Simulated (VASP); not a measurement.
# Magnetic order in a calculation of NbCrP

NbCrP, orthorhombic, space group Pnma (No. 62). Collinear spins, PBE in VASP. Arrows show the moments; their direction in space is only a way to draw them. Other atoms are drawn small. Thin lines mark a cell that repeats in the calculation.

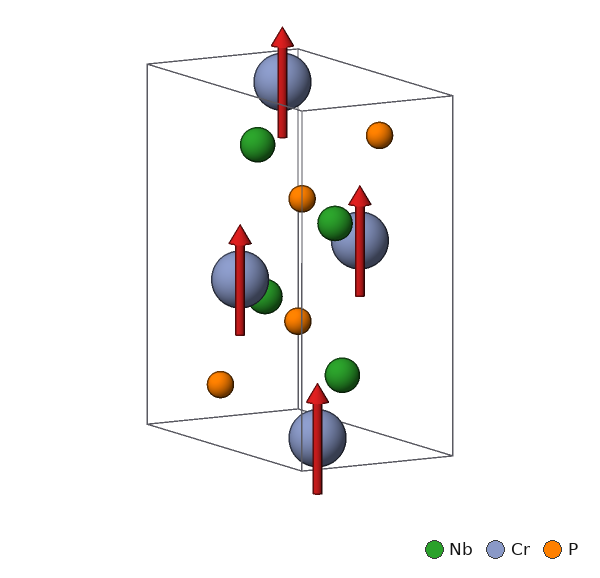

The Cr atoms carry 1.41 μB each, as VASP attributes them to the atoms. All Cr moments point the same way: the order is ferromagnetic. Whether this order is the lowest in energy takes runs of other orders to tell.

Measured cost: 11 min on 4 MPI ranks of AMD EPYC 7R43 (Zen 3), shared host (VASP, SCF, PBE, spin-polarised, NbCrP, 12 atoms, k-mesh 8×12×6, cutoff 360 eV).
